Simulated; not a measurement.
**GaBO3 (R-3c): the host for defect calculations**

Aim: the runs on the perfect crystal GaBO3 (R-3c) that a defect calculation needs first.

Main program and level: unnamed code; plane-wave PAW DFT, PBEsol; relaxation of the host's cell and atoms, in the first sound run; inputs show where later runs differ.

## Step 1: The structure

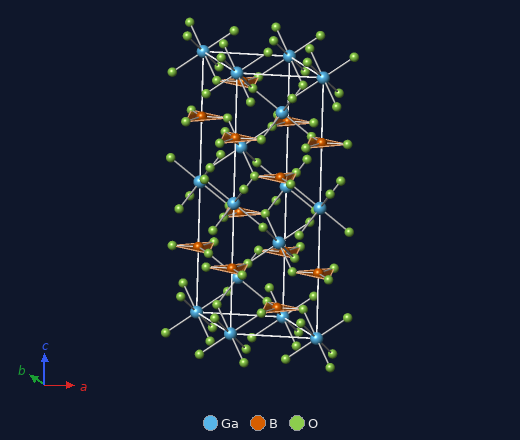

The starting structure, seen slightly off an axis (gallium blue, boron orange, oxygen green). This picture shows the conventional cell, with its axes. Some periodic images of atoms are drawn too.

## Step 2: Host cell relaxation

Lattice and positions are set free, within the symmetry that the program keeps.

File cell/input.yaml:

```yaml
crystal:
  lattice:
    - [2.2881822, 1.3210826, 4.7379337]
    - [-2.2881822, 1.3210826, 4.7379337]
    - [0.0, -2.6421652, 4.7379337]
  atoms:
    - { symbol: Ga, position: [0.5, 0.5, 0.5] }
    - { symbol: Ga, position: [1.0, 0.0, 1.0] }
    - { symbol: B, position: [0.25, 0.25, 0.25] }
    - { symbol: B, position: [0.75, 0.75, 0.75] }
    - { symbol: O, position: [0.94889205, 0.55110795, 0.25] }
    - { symbol: O, position: [0.25, 0.94889205, 0.55110795] }
    - { symbol: O, position: [0.55110795, 0.25, 0.94889205] }
    - { symbol: O, position: [0.75, 0.05110795, 0.44889205] }
    - { symbol: O, position: [0.44889205, 0.75, 0.05110795] }
    - { symbol: O, position: [0.05110795, 0.44889205, 0.75] }
basis:
  ecutwfc: 420
  xc_grid: 2
hamiltonian:
  xc: pbesol
kpoints:
  mp_grid: { grid: [7, 7, 7] }
scf:
  occupations: { method: fixed }
  max_iter: 100
relax:
  f_tol: 0.005
  max_steps: 60
  cell: {}
output:
  forces: true
  stress: true
checkpoint:
  write: "../cell.run"
  compress: false
  write_wavefunctions: false
  write_every: 100000
```

The run is started by

```sh
$ dft run input.yaml --threads 4 --pin off --max-ram 14131MiB --backend cpu --events-out ev --progress --plain --runs-dir out
```

Numbers of over 12 decimals in the logs are rounded to 6 here.

What it wrote:

```text
[... repeated set-up lines and file paths are left out, and long positions are rounded to six places ...]
Engine: dft, aarch64-unknown-linux-gnu
Pseudopotentials: kind: paw
Pseudopotential: Ga, paw, valence charge 13, recommended cutoff 420 eV (normal), Ga.paw
Pseudopotential: B, paw, valence charge 3, recommended cutoff 420 eV (normal), B.paw
Pseudopotential: O, paw, valence charge 6, recommended cutoff 420 eV (normal), O.paw
Functional definition: PBEsol
  exchange = pbesol_x
  correlation = pbesol_c
Crystal: 10 atoms, lattice volume = 85.933 Å³
Basis set: ecut = 420 eV, 1659 PW (Γ), exchange–correlation on 80×80×80 points (8 copies of the dense FFT grid, shifted against one another)
Bands: 44, of which v1, the nominal top of the filled ones, is band 34 counted from 1 (33 counted from 0)
Symmetry: 12 space group operations
Space group: R-3c (ITA 167), of the structure as read, at distance tolerance 4.4e-5 Å
k-points: 44 of 343
Non-local potential: Ga, projectors of the file, l = 0: 2, l = 1: 2, l = 2: 3, l = 3: 1
Non-local potential: B, projectors of the file, l = 0: 2, l = 1: 2, l = 2: 1
Non-local potential: O, projectors of the file, l = 0: 2, l = 1: 2, l = 2: 1
PAW form: soft (Blöchl's): semilocal exchange-correlation on the pseudo side does not see the compensation charge
PAW frozen core: Ga, regenerated for the run's functional, and the local potential with it (the file was generated under x = pbe(κ = 0.804, μ = 0.219515), c = pbe(β = 0.066725))
PAW frozen core: B, regenerated for the run's functional, and the local potential with it (the file was generated under x = pbe(κ = 0.804, μ = 0.219515), c = pbe(β = 0.066725))
PAW frozen core: O, regenerated for the run's functional, and the local potential with it (the file was generated under x = pbe(κ = 0.804, μ = 0.219515), c = pbe(β = 0.066725))
PAW one-centre angular grid: Ga, 590 points (default); XC on 64 Gauss nodes
PAW one-centre angular grid: B, 110 points (default); XC on 64 Gauss nodes
PAW one-centre angular grid: O, 110 points (default); XC on 64 Gauss nodes
Initial density: superposition of atomic densities (neutral atoms: chi_scale 0, normalization atom), corrected by the library's trained network
Initial wavefunctions: pseudopotential atomic-orbital guess
Functional: x = pbesol(κ = 0.804, μ = 0.123457), c = pbesol(β = 0.046)
SCF iter   1: F=—  HF=-11163.489895 eV  |F-HF|=—  |Δ(HF+E_count)|=         —  Δρ=1.58e-2  dr2=1.58e-1  ethr=1.77e-3  ⟨swp⟩=5.0  Hψ=6476  notcnv=0  defer=346
preconditioner: auto → Resta (q_TF=auto, 2.624 Å⁻¹)  ε∞=4.3  [insulator: Δε(μ)=4.053 eV  Ē_g=18.190 eV  n_scr=20 (ndim 8)  ℏωp=33.0 eV  f_vac=0.000  ε∞_Penn≈4.3]
SCF iter   2: F=—  HF=-11163.443199 eV  |F-HF|=—  |Δ(HF+E_count)|=   4.67e-2  Δρ=2.45e-3  dr2=4.05e-3  ethr=2.33e-4  ⟨swp⟩=2.0  Hψ=3043  notcnv=0  defer=350
SCF iter   3: F=—  HF=-11163.442895 eV  |F-HF|=—  |Δ(HF+E_count)|=   3.04e-4  Δρ=1.21e-3  dr2=9.83e-4  ethr=5.96e-6  ⟨swp⟩=2.6  Hψ=2999  notcnv=0  defer=264
automatic band count: iteration 3 solves 42 bands in place of 44: the levels show a gap, and the empty bands left out lie too high to hold charge; the band table lists the bands solved (type scf.n_extra_bands for more)
SCF iter   4: F=—  HF=-11163.442975 eV  |F-HF|=—  |Δ(HF+E_count)|=   8.03e-5  Δρ=3.17e-4  dr2=5.18e-5  ethr=1.45e-6  ⟨swp⟩=2.5  Hψ=3100  notcnv=0  defer=264
SCF iter   5: F=—  HF=-11163.442942 eV  |F-HF|=—  |Δ(HF+E_count)|=   3.30e-5  Δρ=1.20e-4  dr2=7.13e-6  ethr=7.61e-8  ⟨swp⟩=2.0  Hψ=2793  notcnv=0  defer=130
SCF iter   6: F=—  HF=-11163.442948 eV  |F-HF|=—  |Δ(HF+E_count)|=   5.63e-6  Δρ=1.84e-5  dr2=2.87e-7  ethr=1.05e-8  ⟨swp⟩=2.0  Hψ=2796  notcnv=0  defer=131
SCF iter   7: F=-11163.442948 eV  HF=-11163.442948 eV  |F-HF|=5.29e-10  |Δ(HF+E_count)|=   1.74e-7  Δρ=3.11e-6  dr2=7.06e-9  ethr=1.47e-10  ⟨swp⟩=4.2  Hψ=6390  notcnv=0
SCF 1 converged in 7 iterations: F = -11163.442948 eV  dr2 = 7.06e-9
  greatest PAW one-centre occupation: 0.998 electrons in one spin orbital (limit 2), on the Ga atom at site 1 (counted from 0), in its partial waves of l = 2
relax step   1: F+E_penalty+E_count = -11163.44294806 eV  Δ(F+E_penalty+E_count) = +0.000e0 eV  max|allowed force component| = 8.576e-2 eV/Å  Δτ_max = 0.0000 Å  P = +0.658 GPa  Ω = 85.933 Å³  (7 SCF iters, dr2 threshold 1.00e-7 eV, accepted)
[... the SCF cycles and remarks between the steps are left out from here to the last step ...]
relax step   2: F+E_penalty+E_count = -11163.44430196 eV  Δ(F+E_penalty+E_count) = -1.354e-3 eV  max|allowed force component| = 3.902e-2 eV/Å  Δτ_max = 0.0012 Å  P = +0.264 GPa  Ω = 85.929 Å³  energy of the carried Pulay correction = +2.550e-5 eV  (4 SCF iters, dr2 threshold 1.00e-6 eV, accepted)
relax step   3: F+E_penalty+E_count = -11163.44408273 eV  Δ(F+E_penalty+E_count) = +2.192e-4 eV  max|allowed force component| = 1.172e-2 eV/Å  Δτ_max = 0.0008 Å  P = +0.071 GPa  Ω = 85.998 Å³  energy of the carried Pulay correction = -3.924e-4 eV  (4 SCF iters, dr2 threshold 2.27e-7 eV, accepted)
relax step   4: F+E_penalty+E_count = -11163.44397627 eV  Δ(F+E_penalty+E_count) = +1.065e-4 eV  max|allowed force component| = 4.085e-4 eV/Å  Δτ_max = 0.0002 Å  P = -0.002 GPa  Ω = 86.017 Å³  energy of the carried Pulay correction = -5.103e-4 eV  (4 SCF iters, dr2 threshold 1.78e-8 eV, accepted)
Initial wavefunctions: pseudopotential atomic-orbital guess (no wavefunctions were taken with the density)
iter 1 solved again at ethr=5.11e-8 eV; its pass at ethr=3.10e-3 eV (dr2=3.47e-5 eV) is discarded
SCF iter   1: F=—  HF=-11163.444242 eV  |F-HF|=—  |Δ(HF+E_count)|=         —  Δρ=6.91e-5  dr2=1.86e-7  ethr=5.11e-8  ⟨swp⟩=3.7  Hψ=11711  notcnv=0  defer=352
SCF iter   2: F=—  HF=-11163.444253 eV  |F-HF|=—  |Δ(HF+E_count)|=   1.08e-5  Δρ=3.52e-5  dr2=5.17e-8  ethr=2.74e-10  ⟨swp⟩=2.1  Hψ=2369  notcnv=0  defer=317
SCF iter   3: F=—  HF=-11163.444255 eV  |F-HF|=—  |Δ(HF+E_count)|=   2.68e-6  Δρ=2.80e-6  dr2=3.77e-9  ethr=7.60e-11  ⟨swp⟩=3.0  Hψ=3221  notcnv=0  defer=317
SCF iter   4: F=—  HF=-11163.444255 eV  |F-HF|=—  |Δ(HF+E_count)|=  1.76e-10  Δρ=8.48e-7  dr2=3.46e-10  ethr=5.54e-12  ⟨swp⟩=2.0  Hψ=2986  notcnv=0  defer=317
SCF iter   5: F=-11163.444255 eV  HF=-11163.444255 eV  |F-HF|=4.18e-11  |Δ(HF+E_count)|=  8.64e-10  Δρ=2.88e-7  dr2=7.09e-11  ethr=1.00e-12  ⟨swp⟩=4.0  Hψ=6538  notcnv=0
SCF 5 converged in 5 iterations: F = -11163.444255 eV  dr2 = 7.09e-11
relax step   5: F+E_penalty+E_count = -11163.44425533 eV  Δ(F+E_penalty+E_count) = -2.791e-4 eV  max|allowed force component| = 6.245e-4 eV/Å  Δτ_max = 0.0000 Å  P = +0.006 GPa  Ω = 86.017 Å³  stress off target by 2.66e-2 GPa  SCF on the basis re-selected at this cell (its energy is not comparable with the rows above)  (5 SCF iters)
basis re-selected at this cell: Δ(F+E_penalty+E_count) = -2.791e-4 eV, ΔP = +0.009 GPa vs the last step (what re-selecting the basis moved, of the pressure what is left beyond the Pulay correction that the steps carried, after the strain that the cell walked [...]
SCF converged after 5 iterations
Free energy (F): -11163.444255 eV
Harris-Foulkes:  -11163.444255 eV  (|F-HF|=4.18e-11)
Internal energy: -11163.444255 eV  (E = F + TS)
E sigma→0 (E₀):  -11163.444255 eV
Fermi energy:    7.609656 eV
--- Per-component energies (eV) ---
  E_band       = -71.477178
  E_kinetic    = 1388.412748
  E_local      = -5529.073861  (includes V_loc(G=0)·N_el)
  E_nonlocal   = 1186.305028
  E_hartree    = 2358.001222
  E_xc         = -632.803441
  E_vxc        = -747.581516  (∫ρ·V_xc dr)
  E_paw        = -4990.813417  (= ΣΔE_a)
  E_vpaw       = -1085.557490  (= ΣTr[D̂ρ^β])
  E_aug_tail   = 0.014848  (compensation charges beyond the density's cutoff)
  E_ewald      = -4945.454488
  E_core_change = 1.967105  (= ΣΔE_core)
  E_smearing   = -0.000000  (= −TS)
  E_closure    = -0.000000  (closes the sum)
  Σ components = -11163.444255   (vs F -11163.444255, Δ=0.00e0)
--- Forces (eV/Å), atoms counted from 1 ---
  atom   1  Ga     0.00000000     0.00000000    -0.00000000
  atom   2  Ga     0.00000000     0.00000000     0.00000000
  atom   3  B      0.00000000     0.00000000    -0.00000000
  atom   4  B     -0.00000000    -0.00000000     0.00000000
  atom   5  O     -0.00062445    -0.00000000     0.00000000
  atom   6  O      0.00031223    -0.00054079     0.00000000
  atom   7  O      0.00031223     0.00054079     0.00000000
  atom   8  O     -0.00031223     0.00054079    -0.00000000
  atom   9  O     -0.00031223    -0.00054079    -0.00000000
  atom  10  O      0.00062445     0.00000000    -0.00000000
  max |Σ_I F_I| component: 1.98e-17 eV/Å
--- Stress (GPa, compression-positive) ---
       -0.003651       0.000000      -0.000000
        0.000000      -0.003651       0.000000
       -0.000000       0.000000       0.026620
  P = ⅓ Tr σ = 0.0064 GPa (0.064 kbar)
--- Relaxed structure (4 steps of the walk, 4 accepted, 1 SCFs on fresh bases) ---
  F+E_penalty+E_count = -11163.44425533 eV   max|allowed force component| = 6.245e-4 eV/Å   (the final SCF, on the basis selected at the relaxed cell)
  cell:  # Å, volume = 86.0173 Å³
    - [2.292452, 1.323548, 4.724923]
    - [-2.292452, 1.323548, 4.724923]
    - [0, -2.647096, 4.724923]
  atoms:
    - { symbol: Ga, position: [0.5, 0.5, 0.5] }
    - { symbol: Ga, position: [1.0, -1.1102230246251565e-16, 1.0] }
    - { symbol: B, position: [0.25, 0.25, 0.25] }
    - { symbol: B, position: [0.750000, 0.750000, 0.750000] }
    - { symbol: O, position: [0.948923, 0.551077, 0.250000] }
    - { symbol: O, position: [0.25, 0.948923, 0.551077] }
    - { symbol: O, position: [0.551077, 0.25, 0.948923] }
    - { symbol: O, position: [0.75, 0.051077, 0.448923] }
    - { symbol: O, position: [0.448923, 0.75, 0.051077] }
    - { symbol: O, position: [0.051077, 0.448923, 0.750000] }
```

Wall time 9.4 s (4 threads of Arm Neoverse V1, shared host); peak memory 0.51 GiB; 36 s of CPU time.

Relaxation path:

| step | energy less that of the first step (eV) | largest force component (eV/Å) | pressure (GPa) | volume (Å³) |
| --- | --- | --- | --- | --- |
| 1 | 0.0000 | 0.0858 | 0.66 | 85.93 |
| 2 | -0.0014 | 0.0390 | 0.26 | 85.93 |
| 3 | -0.0011 | 0.0117 | 0.07 | 86.00 |
| 4 | -0.0010 | 0.0004 | 0.00 | 86.02 |
| 5* | -0.0013 | 0.0006 | 0.01 | 86.02 |

Relaxation steps marked * repeat the geometry before them on a plane-wave basis chosen anew for their cell, so energy and pressure can jump there.

Forces are held to the 12 operations that the run works with; a distortion that breaks them can't arise in this run.

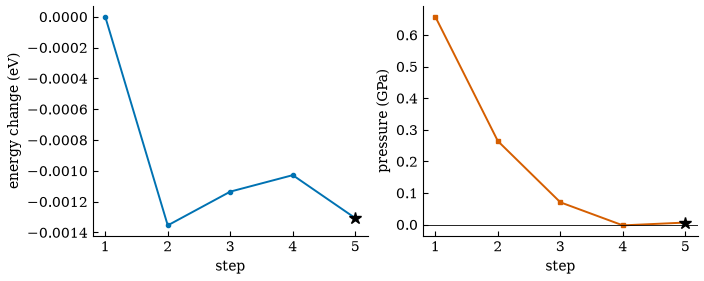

Energy and pressure along the relaxation. Stars mark steps on a basis chosen anew.

| conventional cell, symmetrised | before | after | change |
| --- | --- | --- | --- |
| a (Å) | 4.576 | 4.585 | +0.2 % |
| b (Å) | 4.576 | 4.585 | +0.2 % |
| c (Å) | 14.214 | 14.175 | -0.3 % |
| volume (Å³/atom) | 8.59 | 8.60 | +0.1 % |

This step gave:

| Item | Value |
| --- | --- |
| pressure | 0.006439 GPa |

## Step 3: Dielectric tensors of the host

The response to a uniform electric field gives the electronic dielectric tensor.

This step: plane-wave PAW DFPT, PBEsol; dielectric tensors, Born charges and zone-centre modes of the host.

File eps/input.yaml:

```yaml
crystal:
  lattice:
    - [2.292452307, 1.3235479565, 4.7249226662]
    - [-2.292452307, 1.3235479565, 4.7249226662]
    - [0.0, -2.6470959131, 4.7249226662]
  atoms:
    - { symbol: Ga, position: [0.5, 0.5, 0.5] }
    - { symbol: Ga, position: [1.0, 0.0, 1.0] }
    - { symbol: B, position: [0.25, 0.25, 0.25] }
    - { symbol: B, position: [0.75, 0.75, 0.75] }
    - { symbol: O, position: [0.948923072, 0.551076928, 0.25] }
    - { symbol: O, position: [0.25, 0.948923072, 0.551076928] }
    - { symbol: O, position: [0.551076928, 0.25, 0.948923072] }
    - { symbol: O, position: [0.75, 0.051076928, 0.448923072] }
    - { symbol: O, position: [0.448923072, 0.75, 0.051076928] }
    - { symbol: O, position: [0.051076928, 0.448923072, 0.75] }
basis:
  ecutwfc: 420
hamiltonian:
  xc: pbesol
kpoints:
  mp_grid: { grid: [6, 6, 6] }
scf:
  occupations: { method: fixed }
  max_iter: 100
phonons:
  method: dfpt
  dielectric: true
  rigid_motions: translations
```

What it wrote:

```text
[...]
Crystal: 10 atoms, lattice volume = 86.017 Å³
Basis set: ecut = 420 eV, 1659 PW (Γ), exchange–correlation on 80×80×80 points (8 copies of the dense FFT grid, shifted against one another)
Bands: 44, of which v1, the nominal top of the filled ones, is band 34 counted from 1 (33 counted from 0)
Symmetry: 12 space group operations
k-points: 112 of 216 (irreducible under 1 space group operation, time reversal used)
[...]
SCF iter   1: F=—  HF=-11163.491205 eV  |F-HF|=—  |Δ(HF+E_count)|=         —  Δρ=1.58e-2  dr2=1.59e-1  ethr=1.77e-3  ⟨swp⟩=5.0  Hψ=16476  notcnv=0  defer=890
[...]
SCF iter   9: F=-11163.444208 eV  HF=-11163.444208 eV  |F-HF|=3.64e-12  |Δ(HF+E_count)|=  1.29e-10  Δρ=8.64e-8  dr2=5.82e-12  ethr=1.00e-12  ⟨swp⟩=13.2  Hψ=30337  notcnv=0
SCF 1 converged in 9 iterations: F = -11163.444208 eV  dr2 = 5.82e-12
[...]
NSCF: frozen V_eff on 6 k-points
DFPT response loops at Γ: preconditioner auto → none (the input reference at scf.mixing.eps_inf says where Resta's filter doesn't serve); β = 0.50; Broyden in place of MSR1
SCF converged after 9 iterations
Free energy (F): -11163.444208 eV
[...]
Internal energy: -11163.444208 eV  (E = F + TS)
E sigma→0 (E₀):  -11163.444208 eV
Fermi energy:    7.609654 eV
[...]
--- Band table (eV; the first three rows and the last of 112) ---
[...]
[... further k-points left out ...]
--- Phonons (Γ-DFPT): 7 representative perturbations + reference, on 112 of 216 k-points (Σ response iterations 27) ---
  k mesh reduced under 1 symmetry operation, with k and −k counted as one. Each operation leaves every solved perturbation unchanged. A smaller set is not considered because the run solves the response to a homogeneous field
  ASR residual: 4.432e-5 → 0.000e0 eV/Å²; symmetrization residual: 3.245e-5 eV/Å²
  ASR residual per site (eV/Å²): 1.61e-5 1.61e-5 4.43e-5 4.43e-5 1.19e-5 1.19e-5 1.19e-5 1.19e-5 1.19e-5 1.19e-5
  Γ frequencies (cm⁻¹): 0.00 0.00 0.00 214.01 214.01 225.95 265.07 265.07 282.93 282.93 291.20 354.21 354.21 383.51 386.51 386.51 434.68 499.78 640.98 640.98 666.46 676.09 676.09 709.42 915.52 932.98 1234.13 1234.13 1235.92 1235.92
  ε∞ (high-frequency dielectric tensor):
        3.896279    -0.000000     0.000000
       -0.000000     3.896279     0.000000
        0.000000     0.000000     3.479323
  ε⁰ (static dielectric tensor: ions relaxed, cell fixed):
       10.390139     0.000000     0.000000
        0.000000    10.390139    -0.000000
        0.000000    -0.000000    11.080537
  ε⁰ − ε∞ (ionic part):
        6.493860     0.000000     0.000000
        0.000000     6.493860    -0.000000
        0.000000    -0.000000     7.601214
  softest optical mode at Γ: 214.01 cm⁻¹; the repairs (sum rule, projections) moved no ω² at Γ by more than (5.06 cm⁻¹)²
  Born effective charges Z* (e; rows j = field, columns β = displacement):
    site 0:
         3.47664    0.11231    0.00000
        -0.11231    3.47664    0.00000
        -0.00000    0.00000    3.43876
    site 1:
         3.47664   -0.11231   -0.00000
         0.11231    3.47664    0.00000
         0.00000    0.00000    3.43876
    site 2:
         2.88409   -0.00000    0.00000
        -0.00000    2.88409    0.00000
         0.00000    0.00000    1.02374
    site 3:
         2.88409   -0.00000    0.00000
        -0.00000    2.88409    0.00000
         0.00000    0.00000    1.02374
    site 4:
        -2.58362   -0.00000    0.00000
        -0.00000   -1.65687   -0.41488
         0.00000   -0.31447   -1.48750
    site 5:
        -1.88855    0.40129    0.35930
         0.40129   -2.35193    0.20744
         0.27234    0.15723   -1.48750
    site 6:
        -1.88855   -0.40129   -0.35930
        -0.40129   -2.35193    0.20744
        -0.27234    0.15723   -1.48750
    site 7:
        -1.88855    0.40129    0.35930
         0.40129   -2.35193    0.20744
         0.27234    0.15723   -1.48750
    site 8:
        -1.88855   -0.40129   -0.35930
        -0.40129   -2.35193    0.20744
        -0.27234    0.15723   -1.48750
    site 9:
        -2.58362   -0.00000    0.00000
        -0.00000   -1.65687   -0.41488
         0.00000   -0.31447   -1.48750
  Z* charge neutrality: 1.222e-4 e pre-enforcement
  k-mesh period / interband length: 27.5 Å / 1.32 Å = 20.80 at k = (0.0000, 0.0000, 0.0000), direct gap 4.165 eV — 14 or more, which is no proof of convergence
  optical modes at Γ without the LO–TO term, one row a degenerate level:
      ω (cm⁻¹)  modes    IR ((D/Å)²/amu)
        214.01      2             2.5023
[...]
optical modes at Γ + LO–TO along q̂ = [1.0000, 0.0000, 0.0000]:
      ω (cm⁻¹)  modes    IR ((D/Å)²/amu)
[...]
optical modes at Γ + LO–TO along q̂ = [0.0000, 1.0000, 0.0000]:
      ω (cm⁻¹)  modes    IR ((D/Å)²/amu)
[...]
optical modes at Γ + LO–TO along q̂ = [0.0000, 0.0000, 1.0000]:
      ω (cm⁻¹)  modes    IR ((D/Å)²/amu)
[...]
383.51      1             0.0000
        386.51      2             0.0000
        447.56      1             1.6693
        499.78      1             0.0000
        640.98      2             0.0000
        676.09      2             7.5283
        709.42      1             0.0000
        775.00      1            25.4662
        915.52      1             0.0000
        932.98      1             0.0000
       1234.13      2           121.7704
       1235.92      2             0.0000
```

The job ended after 3.2 min (4 threads; peak memory 2 GiB; 12 min of CPU time).

Electronic dielectric tensor:

```
3.90 0.00 0.00
0.00 3.90 0.00
0.00 0.00 3.48
```

Static dielectric tensor:

```
10.39  0.00  0.00
 0.00 10.39  0.00
 0.00  0.00 11.08
```

The principal values of the electronic dielectric tensor are 3.48, 3.90 and 3.90. The principal values of the static dielectric tensor are 10.39, 10.39 and 11.08.

## Step 4: Primitive cell on a dense mesh

A dense mesh gives the host's converged energy, against which the supercell's sampling is tested.

This step: plane-wave PAW DFT, PBEsol; single point of the host's primitive cell on a dense mesh.

dense/input.yaml, as its differences from eps/input.yaml of step 3:

```diff
@@ -18,2 +18,3 @@
   ecutwfc: 420
+  xc_grid: 2
 hamiltonian:
@@ -21,9 +22,5 @@
 kpoints:
-  mp_grid: { grid: [6, 6, 6] }
+  mp_grid: { grid: [7, 7, 7] }
 scf:
-  occupations: { method: fixed }
-  max_iter: 100
-phonons:
-  method: dfpt
-  dielectric: true
-  rigid_motions: translations
+  occupations: { method: fermi_dirac, width: 0.01 }
+  max_iter: 80
```

What it wrote:

```text
[...]
Crystal: 10 atoms, lattice volume = 86.017 Å³
Basis set: ecut = 420 eV, 1659 PW (Γ), exchange–correlation on 80×80×80 points (8 copies of the dense FFT grid, shifted against one another)
Bands: 44, of which v1, the nominal top of the filled ones, is band 34 counted from 1 (33 counted from 0)
Symmetry: 12 space group operations
[...]
k-points: 44 of 343
[...]
SCF iter   1: F=—  HF=-11163.491526 eV  |F-HF|=—  |Δ(HF+E_count)|=         —  Δρ=1.58e-2  dr2=1.59e-1  ethr=1.77e-3  ⟨swp⟩=6.3  Hψ=7766  notcnv=0  defer=3
[...]
SCF iter   7: F=-11163.444255 eV  HF=-11163.444255 eV  |F-HF|=1.36e-9  |Δ(HF+E_count)|=   1.42e-7  Δρ=3.48e-6  dr2=7.98e-9  ethr=1.47e-10  ⟨swp⟩=3.0  Hψ=4430  notcnv=0
SCF 1 converged in 7 iterations: F = -11163.444255 eV  dr2 = 7.98e-9
[...]
SCF converged after 7 iterations
Free energy (F): -11163.444255 eV
[...]
Internal energy: -11163.444255 eV  (E = F + TS)
E sigma→0 (E₀):  -11163.444255 eV
Fermi energy:    9.697955 eV
[...]
```

Elapsed: 2.7 s, on 4 threads; peak memory 0.48 GiB.

(Continued in part 2 of 3.)

[Logs are printed without paths, hosts, clocks, repeated set-up lines and the standing remarks that a program may print on its own settings, such as how far it seeks lower states.]

[Hosts, paths, dates, database ids (printed as entryN), source tags and the programs' standing remarks are cut or masked in the printed files.]

[Runs of the host that timed out are not shown.]

[For some hosts the program warned that the k-mesh of the response run may be too coarse for force constants and the static dielectric constant; such warnings are not always shown.]
